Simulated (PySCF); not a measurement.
Converge calculation of Pt

Pt (Fm-3m, 1 atom in the cell), computed with Kohn-Sham DFT of a periodic cell in Gaussian orbitals, PBE, TZV2P-MOLOPT-GGA/GTH-GGA (UZH), no spin polarisation (PySCF 2.14.0).

The structure derives from an entry of the Crystallography Open Database. It belongs to a series of runs on one base structure; here: basis = TZV2P-MOLOPT-GGA/GTH-GGA (UZH).

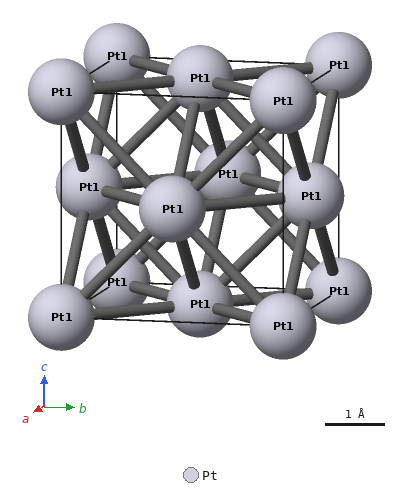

The input geometry (ball-and-stick view of the cell 4 times as large as that of the calculation, set on its symmetry axes, seen slightly off an axis; atoms are numbered from 1 in the order of the input).

### Input
```python
import json
import numpy as np
from pyscf.pbc import gto, scf, dft, df

cell = gto.Cell()
cell.basis = 'TZV2P-MOLOPT-GGA-GTH-q18'
cell.pseudo = 'GTH-GGA-q18'
cell.fromfile('POSCAR', format='poscar')
cell.ke_cutoff = 175  # hartree
cell.exp_to_discard = 0.02
cell.precision = 1e-08
cell.space_group_symmetry = True
cell.symmorphic = False
cell.max_memory = 2940  # MB
cell.verbose = 4
cell.build()

res = {}
kpts = cell.make_kpts([3, 3, 3], space_group_symmetry=True, time_reversal_symmetry=True)
cell.space_group_symmetry = False  # the mesh holds the operations; no search on the supercells of the integral code
mf = dft.KRKS(cell, kpts, xc='pbe')
mf = mf.multigrid_numint()
mf = mf.smearing(sigma=0.00183747, method='fermi')  # hartree
mf.conv_tol = 1e-07
mf.max_cycle = 60

mf.kernel()
res.update(converged=bool(mf.converged), e_tot=mf.e_tot, nelec=cell.nelectron, nao=cell.nao, mesh=list(map(int, cell.mesh)), a=cell.lattice_vectors().tolist(), coords=cell.atom_coords().tolist(),
           mo_energy=[np.real(x).tolist() for x in mf.mo_energy], mo_occ=[np.real(x).tolist() for x in mf.mo_occ])
res.update(e_free=mf.e_free, e_zero=mf.e_zero)
res.update(kpts=kpts.kpts_scaled_ibz.tolist(), weights=kpts.weights_ibz.tolist())
res['parts'] = {k: float(np.real(v)) for k, v in mf.scf_summary.items() if np.isscalar(v)}
json.dump(res, open('results.json', 'w'))
if not mf.converged:
    raise SystemExit('SCF not converged')

print('levels (eV)')
for i, kp in enumerate(res['kpts'][:40]):
    print('k %7.4f %7.4f %7.4f  ' % tuple(kp), ' '.join('%.3f' % (x * 27.211386) for x in res['mo_energy'][i][:14]))

mf = mf.to_khf()  # unfold to the whole mesh
kpts = mf.kpts
# Mulliken populations
dm, s = np.asarray(mf.make_rdm1()), np.asarray(mf.get_ovlp())
sites = cell.aoslice_by_atom()[:, 2:]
tot = np.einsum('kij,kji->i', dm, s).real / len(kpts)
res['mulliken'] = [cell.atom_charge(i) - tot[a0:a1].sum() for i, (a0, a1) in enumerate(sites)]
print('Mulliken charges', np.round(res['mulliken'], 5))
res['meta_lowdin'] = mf.mulliken_meta()[1].tolist()
res['done'] = True
json.dump(res, open('results.json', 'w'))
```

### File POSCAR
```
Pt
1.0
    0.0000000000      1.9609000000      1.9609000000
    1.9609000000      0.0000000000      1.9609000000
    1.9609000000      1.9609000000      0.0000000000
Pt
1
Direct
    0.0000000000      0.0000000000      0.0000000000
```

Machine: 2 threads of Intel Xeon (Sapphire Rapids), 32 GiB of memory available, shared host.

Run as:
```bash
OMP_NUM_THREADS=2 python -u run.py > log
```

### The program's output
```
Discarded 0 diffused primitive functions, 0 contracted functions
time reversal: False
k-points in IBZ                         weights
  0:  0.000000,  0.000000,  0.000000    1/27
  1:  0.666667,  0.666667, -0.000000    6/27
  2:  0.666667,  0.666667,  0.333333    12/27
  3:  0.666667,  0.666667,  0.666667    8/27

******** <class 'pyscf.pbc.scf.smearing.SmearingKsymAdaptedKRKS'> ********
method = SmearingKsymAdaptedKRKS
initial guess = minao
damping factor = 0
level_shift factor = 0
DIIS = <class 'pyscf.scf.diis.CDIIS'>
diis_start_cycle = 1
diis_space = 8
diis_damp = 0
SCF conv_tol = 1e-07
SCF conv_tol_grad = None
SCF max_cycles = 60
direct_scf = True
direct_scf_tol = 1e-13

******** PBC SCF flags ********
N kpts (BZ) = 27
N kpts (IBZ) = 4
Exchange divergence treatment (exxdiv) = ewald
    madelung (= occupied orbital energy shift) = 0.20621521791290187
    Total energy shift due to Ewald probe charge = -1/2 * Nelec*madelung = -1.85593696122
DF object = <pyscf.pbc.df.fft.FFTDF object>
XC functionals = pbe
small_rho_cutoff = 0
Uniform grid, mesh = [33 33 33]
Set gradient conv threshold to 0.000316228
nelec by numeric integration = 18.0067769909043
init E= -114.279187733216
    sigma = 0.00183747  Optimized mu = 0.393869277563  entropy = -0
nelec by numeric integration = 18.00000000003794
    Total E(T) = -117.138005793473  Free energy = -117.138005793473  E0 = -117.138005793473
cycle= 1 E= -117.138005793473  delta_E= -2.86  |g|= 6.85  |ddm|= 45.3
    sigma = 0.00183747  Optimized mu = 1.28677723348  entropy = 0.813154595584
nelec by numeric integration = 17.999999999982368
    Total E(T) = -116.920444896772  Free energy = -116.921939043947  E0 = -116.921191970359
cycle= 2 E= -116.920444896772  delta_E= 0.218  |g|= 7.07  |ddm|= 48.8
    sigma = 0.00183747  Optimized mu = 0.821524304831  entropy = 0.935162665443
nelec by numeric integration = 17.999999999998455
    Total E(T) = -120.164303399771  Free energy = -120.166021733114  E0 = -120.165162566443
cycle= 3 E= -120.164303399771  delta_E= -3.24  |g|= 0.441  |ddm|= 35.7
    sigma = 0.00183747  Optimized mu = 0.851873413147  entropy = 0.743772326358
nelec by numeric integration = 17.999999999998938
    Total E(T) = -120.182653468691  Free energy = -120.184020128027  E0 = -120.183336798359
cycle= 4 E= -120.182653468691  delta_E= -0.0184  |g|= 0.109  |ddm|= 1.01
    sigma = 0.00183747  Optimized mu = 0.840774079317  entropy = 0.77178818231
nelec by numeric integration = 17.999999999999154
    Total E(T) = -120.183546891194  Free energy = -120.184965028825  E0 = -120.18425596001
cycle= 5 E= -120.183546891194  delta_E= -0.000893  |g|= 0.0118  |ddm|= 0.173
    sigma = 0.00183747  Optimized mu = 0.83953380895  entropy = 0.774221762913
nelec by numeric integration = 17.99999999999923
    Total E(T) = -120.183552653828  Free energy = -120.18497526309  E0 = -120.184263958459
cycle= 6 E= -120.183552653828  delta_E= -5.76e-06  |g|= 0.000236  |ddm|= 0.0252
    sigma = 0.00183747  Optimized mu = 0.839513013949  entropy = 0.774312736778
nelec by numeric integration = 17.99999999999919
    Total E(T) = -120.183552491086  Free energy = -120.184975267511  E0 = -120.184263879298
cycle= 7 E= -120.183552491086  delta_E= 1.63e-07  |g|= 1.82e-06  |ddm|= 0.000464
    sigma = 0.00183747  Optimized mu = 0.83951289743  entropy = 0.774308934288
nelec by numeric integration = 17.999999999999265
    Total E(T) = -120.183552498073  Free energy = -120.18497526751  E0 = -120.184263882792
cycle= 8 E= -120.183552498073  delta_E= -6.99e-09  |g|= 7.04e-08  |ddm|= 9.97e-06
    sigma = 0.00183747  Optimized mu = 0.839512884597  entropy = 0.774309321415
nelec by numeric integration = 17.99999999999916
    Total E(T) = -120.183552497362  Free energy = -120.184975267511  E0 = -120.184263882437
Extra cycle  E= -120.183552497362  delta_E= 7.11e-10  |g|= 5.22e-08  |ddm|= 1.13e-06
converged SCF energy = -120.183552497362
levels (eV)
k  0.0000  0.0000  0.0000   -74.924 -29.375 -29.375 -29.375 13.393 19.741 19.741 19.741 21.869 21.869 39.349 44.545 44.545 44.545
k  0.6667  0.6667 -0.0000   -74.893 -29.700 -29.503 -29.503 16.755 17.509 21.429 22.498 22.498 23.051 38.161 38.161 38.942 43.557
k  0.6667  0.6667  0.3333   -74.886 -29.683 -29.681 -29.489 17.675 18.639 19.828 21.611 22.888 27.938 32.330 33.311 40.412 43.410
k  0.6667  0.6667  0.6667   -74.901 -29.715 -29.424 -29.424 16.080 19.927 19.927 20.256 22.683 22.683 33.975 39.905 45.384 45.384
Mulliken charges [-0.]
 ** Mulliken pop on meta-lowdin orthogonal AOs **
 ** Mulliken pop  **
pop of  0 Pt 5s           1.79289
pop of  0 Pt 6s           1.30543
pop of  0 Pt 7s           0.04857
pop of  0 Pt 8s           0.00197
pop of  0 Pt 5px          1.95012
pop of  0 Pt 5py          1.95012
pop of  0 Pt 5pz          1.95012
pop of  0 Pt 6px          0.03491
pop of  0 Pt 6py          0.03491
pop of  0 Pt 6pz          0.03491
pop of  0 Pt 7px          0.00975
pop of  0 Pt 7py          0.00975
pop of  0 Pt 7pz          0.00975
pop of  0 Pt 5dxy         1.73559
pop of  0 Pt 5dyz         1.73559
pop of  0 Pt 5dz^2        1.76271
pop of  0 Pt 5dxz         1.73559
pop of  0 Pt 5dx2-y2      1.76271
pop of  0 Pt 6dxy         0.00912
pop of  0 Pt 6dyz         0.00912
pop of  0 Pt 6dz^2        0.00826
pop of  0 Pt 6dxz         0.00912
pop of  0 Pt 6dx2-y2      0.00826
pop of  0 Pt 7dxy         0.00338
pop of  0 Pt 7dyz         0.00338
pop of  0 Pt 7dz^2        0.00362
pop of  0 Pt 7dxz         0.00338
pop of  0 Pt 7dx2-y2      0.00362
pop of  0 Pt 5f-3         0.00248
pop of  0 Pt 5f-2         0.00284
pop of  0 Pt 5f-1         0.00251
pop of  0 Pt 5f+0         0.00245
pop of  0 Pt 5f+1         0.00251
pop of  0 Pt 5f+2         0.00255
pop of  0 Pt 5f+3         0.00248
pop of  0 Pt 6f-3         0.00740
pop of  0 Pt 6f-2         0.01903
pop of  0 Pt 6f-1         0.00476
pop of  0 Pt 6f+0         0.01135
pop of  0 Pt 6f+1         0.00476
pop of  0 Pt 6f+2         0.00081
pop of  0 Pt 6f+3         0.00740
 ** Mulliken atomic charges  **
charge of    0Pt =     -0.00000
```

### Key numbers

| quantity | value |
| --- | --- |
| outcome | converged |
| space group (tolerance 0.01 Å) | Fm-3m (225) |
| electrons treated | 18 |
| free energy | −3270.3998 eV |
| total energy | −3270.3611 eV |
| Fermi energy of the self-consistent step | 22.844 eV |
| gap on the k-point mesh | none (metallic) |
| wall time | 3.7 min (CPU time 7.3 min) |
| peak memory | 0.74 GiB |

### Remarks

Points of doubt noted for this run: coarse mesh. Spin–orbit coupling is left out, which matters for Pt. The k-point mesh is coarse for a cell of this size, so the results may not be converged.
